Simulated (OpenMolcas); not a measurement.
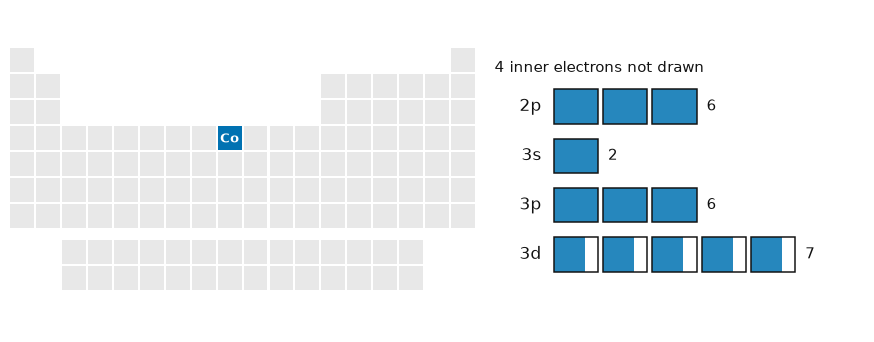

Left, the place of cobalt in the periodic table; right, the outer shells of the leading configuration of the lowest level: a box for each of the 2l + 1 orbitals, shaded by the share of the shell that is filled, with the electron count at the right.

**Run report: Co²⁺, multiconfigurational calculation (part 1 of 2)**

Co²⁺, among 6 point charges of −2.2 e at 2.04 Å, trigonal prism (D3h), axial distortion 0.87, whose field is part of the energies. Computed at this level: state-averaged CASSCF, active space 7 electrons in the shell 3d, basis ANO-RCC-VDZP, DKH2 scalar Hamiltonian, spin-orbit coupling by RASSI with atomic mean-field integrals (OpenMolcas).

**Input**
```
&GATEWAY
Coord
1

Co 0.0 0.0 0.0
Basis=ANO-RCC-VDZP
Group=NoSym
NoMove
AngMom=0.0 0.0 0.0
AMFI
XField
6 Angstrom 0
1.383890 0.000000 1.498815 -2.200000
-0.691945 1.198484 1.498815 -2.200000
-0.691945 -1.198484 1.498815 -2.200000
1.383890 0.000000 -1.498815 -2.200000
-0.691945 1.198484 -1.498815 -2.200000
-0.691945 -1.198484 -1.498815 -2.200000
&SEWARD
&RASSCF
FileOrb=start.orb
Symmetry=1
Spin=4
nActEl=7 0 0
Inactive=9
Ras2=5
CIRoot=10 10 1
SDav=10
CIMx=300
Iter=120 100
PrWF=0.3
OrbListing=Nothing
MaxOrb=0
SupSym
1
10 10 11 12 13 14 23 24 25 26 27
>>> COPY $Project.JobIph JOB001
&RASSCF
FileOrb=start.orb
Symmetry=1
Spin=2
nActEl=7 0 0
Inactive=9
Ras2=5
CIRoot=40 40 1
SDav=40
CIMx=300
Iter=120 100
PrWF=0.3
OrbListing=Nothing
MaxOrb=0
SupSym
1
10 10 11 12 13 14 23 24 25 26 27
>>> COPY $Project.JobIph JOB002
&RASSI
NrOfJobIphs=2 10 40
1 2 3 4 5 6 7 8 9 10
1 2 3 4 5 6 7 8 9 10 11 12 13 14 15 16 17 18 19 20 21 22 23 24 25 26 27
28 29 30 31 32 33 34 35 36 37 38 39 40
IphNames
JOB001
JOB002
EJob
SpinOrbit
DIPRint=1.0
SOCoupling=1000.0
Subsets=2
Property=9
'ANGMOM' 1 'ANGMOM' 2 'ANGMOM' 3 'MLTPL  1' 1 'MLTPL  1' 2 'MLTPL  1' 3
'AMFI' 1 'AMFI' 2 'AMFI' 3
SOProperty=3
'ANGMOM' 1 'ANGMOM' 2 'ANGMOM' 3
```

The file start.orb holds starting orbitals from an earlier step. A driver script formed the levels outside the program, from RASSI's spin-orbit matrix and the active-space energies, averaged over the components of each term or state.

Run as:
```bash
OMP_NUM_THREADS=1 MOLCAS_MEM=1689 MOLCAS_PROJECT=a pymolcas a.inp > a.log  # once for each step of the input, in one work folder
```

**Output (extracts)**
```
--- SEWARD ---
Basis set label: CO.ANO-RCC...5S4P2D1F.

      Electronic valence basis set:
      ------------------
      Associated Effective Charge  27.000000 au
      Associated Actual Charge     27.000000 au
      Nuclear Model: Point charge

      Shell  nPrim  nBasis  Cartesian Spherical Contaminant
         s      21       5        X
         p      15       4        X
         d      10       2                 X
         f       6       1                 X
                  Relativistic Douglas-Kroll-Hess integrals:
                    - DKH order of Hamiltonian: 2
                    - DKH order of Properties : 0
                  Atomic mean-field integrals
--- RASSCF ---
Wave function specifications:
      -----------------------------

      Number of closed shell electrons          18
      Number of electrons in active shells       7
      Max number of holes in RAS1 space          0
      Max nr of electrons in RAS3 space          0
      Number of inactive orbitals                9
      Number of active orbitals                  5
      Number of secondary orbitals              20
      Spin quantum number                      1.5
      State symmetry                             1
Orbital specifications:
      -----------------------

      Symmetry species                           1
                                                 a
      Frozen orbitals                            0
      Inactive orbitals                          9
      Active orbitals                            5
      RAS1 orbitals                              0
      RAS2 orbitals                              5
      RAS3 orbitals                              0
      Secondary orbitals                        20
      Deleted orbitals                           0
      Number of basis functions                 34
      Number of CSFs                            10
      Number of root(s) required                10
      Iter CI   SX   CI       RASSCF       Energy    max ROT     max BLB   max BLB  Level Ln srch  Step   QN
          iter iter root      energy       change     param      element    value   shift minimum  type update
 Nr of preliminary CI iterations:   1
      Total energies have been shifted. Add                -1000.00 au
        1   1    6    0  -397.78156877    0.00E+00  -9.90E-02   11  24 1  2.54E-01*  0.00   0.00    SX    NO
        2   1    7    0  -397.80394458   -2.24E-02*  8.05E-02    7  20 1  2.29E-01*  0.00   0.00    SX    NO
        3   1    6    0  -397.80674198   -2.80E-03* -6.89E-02    9  22 1 -1.98E-01*  0.00   0.00    SX    NO
        4   1    7    0  -397.81364748   -6.91E-03*  6.60E-02    7  20 1  1.84E-01*  0.00   0.00    SX    NO
        5   1    6    0  -397.81474161   -1.09E-03* -2.85E-02    9  22 1 -1.74E-01*  0.00   0.51    LS   YES
        6   1    6    0  -397.84094381   -2.62E-02* -4.43E-03    9  22 1 -1.84E-02*  0.00   1.14    QN   YES
        7   1    5    0  -397.84134670   -4.03E-04*  3.43E-04    7  20 1  1.58E-03*  0.00   0.93    QN   YES
        8   1    3    0  -397.84134882   -2.12E-06*  1.91E-05   13  26 1  4.56E-05   0.00   1.00    QN   YES
        9   1    3    0  -397.84134883   -3.59E-09  -5.16E-06   13  26 1  1.01E-05   0.00   1.25    QN   YES
      Convergence after  9 iterations
       10   1    3    0  -397.84134883   -1.51E-10  -5.16E-06    8  21 1 -4.94E-07   0.00   1.25    QN   YES
      Natural orbitals and occupation numbers for root  1
      sym 1:   1.837165   1.000000   1.837165   1.162835   1.162835
      Natural orbitals and occupation numbers for root  2
      sym 1:   1.500000   1.500000   1.000000   1.500000   1.500000
      Natural orbitals and occupation numbers for root  3
      sym 1:   1.500000   1.500000   1.000000   1.500000   1.500000
::    RASSCF root number  1 Total energy:  -1397.88123133
::    RASSCF root number  2 Total energy:  -1397.87760157
::    RASSCF root number  3 Total energy:  -1397.87760157
::    RASSCF root number  4 Total energy:  -1397.87756239
::    RASSCF root number  5 Total energy:  -1397.87756239
::    RASSCF root number  6 Total energy:  -1397.86299548
::    RASSCF root number  7 Total energy:  -1397.86299548
::    RASSCF root number  8 Total energy:  -1397.79068496
::    RASSCF root number  9 Total energy:  -1397.75262656
::    RASSCF root number 10 Total energy:  -1397.75262655
--- RASSCF ---
Wave function specifications:
      -----------------------------

      Number of closed shell electrons          18
      Number of electrons in active shells       7
      Max number of holes in RAS1 space          0
      Max nr of electrons in RAS3 space          0
      Number of inactive orbitals                9
      Number of active orbitals                  5
      Number of secondary orbitals              20
      Spin quantum number                      0.5
      State symmetry                             1
Orbital specifications:
      -----------------------

      Symmetry species                           1
                                                 a
      Frozen orbitals                            0
      Inactive orbitals                          9
      Active orbitals                            5
      RAS1 orbitals                              0
      RAS2 orbitals                              5
      RAS3 orbitals                              0
      Secondary orbitals                        20
      Deleted orbitals                           0
      Number of basis functions                 34
      Number of CSFs                            40
      Number of root(s) required                40
      Iter CI   SX   CI       RASSCF       Energy    max ROT     max BLB   max BLB  Level Ln srch  Step   QN
          iter iter root      energy       change     param      element    value   shift minimum  type update
 Nr of preliminary CI iterations:   1
      Total energies have been shifted. Add                -1000.00 au
        1   1    4    0  -397.72012573    0.00E+00   7.10E-03   13  26 1 -1.60E-02*  0.00   0.00    SX    NO
        2   1    6    0  -397.72026154   -1.36E-04*  5.89E-03    8  21 1 -1.84E-02*  0.00   0.00    SX    NO
        3   1    6    0  -397.72026725   -5.71E-06*  6.06E-03    8  21 1  1.56E-02*  0.00   0.00    SX    NO
        4   1    6    0  -397.72026652    7.36E-07*  6.02E-03    8  21 1 -1.60E-02*  0.00   0.00    SX    NO
        5   1    6    0  -397.72026869   -2.18E-06*  2.97E-03    8  21 1  1.59E-02*  0.00   0.50    LS   YES
        6   1    4    0  -397.72048965   -2.21E-04* -3.83E-05    9  22 1  1.90E-04*  0.00   1.01    QN   YES
        7   1    3    0  -397.72048969   -3.64E-08*  7.95E-07    8  18 1  2.68E-06   0.00   1.01    QN   YES
        8   1    2    0  -397.72048969   -7.28E-12   1.32E-07    8  21 1 -5.71E-07   0.00   2.50    QN   YES
      Convergence after  8 iterations
        9   1    2    0  -397.72048969   -6.82E-13   1.32E-07    7  20 1  3.29E-08   0.00   2.50    QN   YES
      Natural orbitals and occupation numbers for root  1
      sym 1:   1.852391   1.835288   1.076337   0.269182   1.966802
      Natural orbitals and occupation numbers for root  2
      sym 1:   1.852391   1.966802   1.076337   0.269182   1.835288
      Natural orbitals and occupation numbers for root  3
      sym 1:   1.646691   1.646691   1.099193   1.099193   1.508231
::    RASSCF root number  1 Total energy:  -1397.80631047
::    RASSCF root number  2 Total energy:  -1397.80631047
::    RASSCF root number  3 Total energy:  -1397.80084762
::    RASSCF root number  4 Total energy:  -1397.80073989
::    RASSCF root number  5 Total energy:  -1397.79207498
::    RASSCF root number  6 Total energy:  -1397.79207498
::    RASSCF root number  7 Total energy:  -1397.79195004
::    RASSCF root number  8 Total energy:  -1397.79195004
::    RASSCF root number  9 Total energy:  -1397.78629571
::    RASSCF root number 10 Total energy:  -1397.78629571
::    RASSCF root number 11 Total energy:  -1397.78453834
::    RASSCF root number 12 Total energy:  -1397.78453834
::    RASSCF root number 13 Total energy:  -1397.78292771
::    RASSCF root number 14 Total energy:  -1397.78292771
::    RASSCF root number 15 Total energy:  -1397.77405331
::    RASSCF root number 16 Total energy:  -1397.77405331
::    RASSCF root number 17 Total energy:  -1397.76068768
::    RASSCF root number 18 Total energy:  -1397.76068768
::    RASSCF root number 19 Total energy:  -1397.75489732
::    RASSCF root number 20 Total energy:  -1397.75489732
::    RASSCF root number 21 Total energy:  -1397.75105945
::    RASSCF root number 22 Total energy:  -1397.73255115
::    RASSCF root number 23 Total energy:  -1397.73255115
::    RASSCF root number 24 Total energy:  -1397.72749920
::    RASSCF root number 25 Total energy:  -1397.72095365
::    RASSCF root number 26 Total energy:  -1397.72095365
::    RASSCF root number 27 Total energy:  -1397.71205668
::    RASSCF root number 28 Total energy:  -1397.71205668
::    RASSCF root number 29 Total energy:  -1397.67003527
::    RASSCF root number 30 Total energy:  -1397.67003527
```

(Continued in part 2.) Outcome of the run: converged.

Run time: the OpenMolcas run behind this took 18 s of wall time on one thread (processor not recorded).
